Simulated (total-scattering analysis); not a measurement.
# Simulated diffraction from amorphous CdTe

800 atoms of amorphous CdTe at 300 K were simulated by classical molecular dynamics, Stillinger-Weber II-VI potential (Zhou et al., Phys. Rev. B 88, 085309 (2013)). The density is 5.67 g/cm³. All curves are averages over 8.4 ps. How it was made: 800 atoms placed at random at 6.23 g/cm³, melted at 2600 K for 8 ps, cooled at 50 K/ps. So fast a quench leaves no time for crystals.

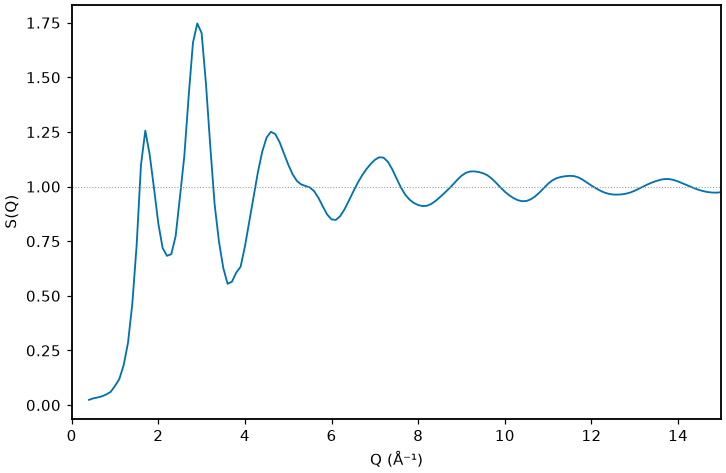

The highest peak, about 1.8, stands at 2.92 Å⁻¹. The curve is the one for X-rays. A smaller peak comes before it, at 1.7 Å⁻¹. Further peaks follow at 4.6 and 7.1 Å⁻¹, lower and lower as S(Q) settles to 1. Beyond 6 Å⁻¹ the maxima of the curve follow one another every 2.20 Å⁻¹ or so. Such a ripple comes from one sharp distance of about 2π/2.20 = 2.9 Å: the nearest Cd–Te pairs, 2.86 Å apart.

Cost of the run (LAMMPS, dynamics of 91800 steps in all, CdTe, 800 atoms): 2.8 min of wall time on 1 thread of Arm Neoverse V1, shared host.
